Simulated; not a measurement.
# Neighbours in Pd, shell by shell

Pd, cubic, space group Im3̄m (No. 229), a = 3.083 Å. This is the relaxed structure, by PBEsol.

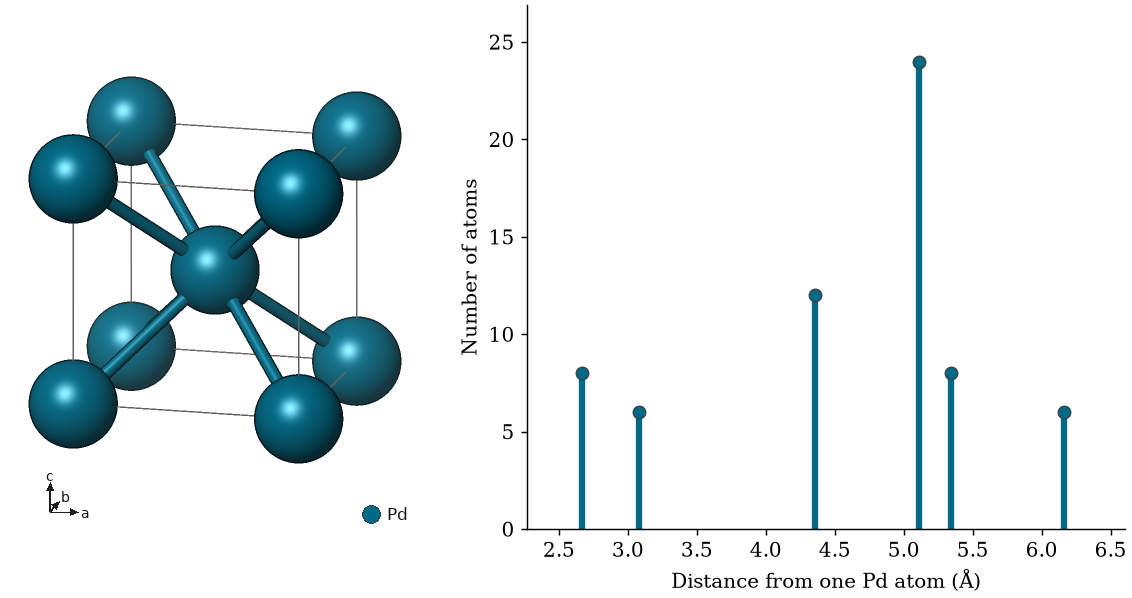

Counting outward from one Pd, the atoms come in shells: 8 Pd at 2.67 Å, 6 Pd at 3.08 Å, 12 Pd at 4.36 Å and 24 Pd at 5.11 Å. Eight nearest neighbours with six more only 15 % farther out mark a body-centred cubic lattice. These are the distances at which a pair distribution function of the crystal peaks.

| distance (Å) | element | atoms |
| --- | --- | --- |
| 2.670 | Pd | 8 |
| 3.083 | Pd | 6 |
| 4.360 | Pd | 12 |
| 5.112 | Pd | 24 |
| 5.340 | Pd | 8 |
| 6.166 | Pd | 6 |

This is not the usual form of Pd, which has the space group Fm3̄m.

Run time: 3.5 s on 4 threads of Arm Neoverse V1, shared host (cell relaxation, PBEsol, Pd, 1 atom, k-mesh 20×20×20, cutoff 420 eV).
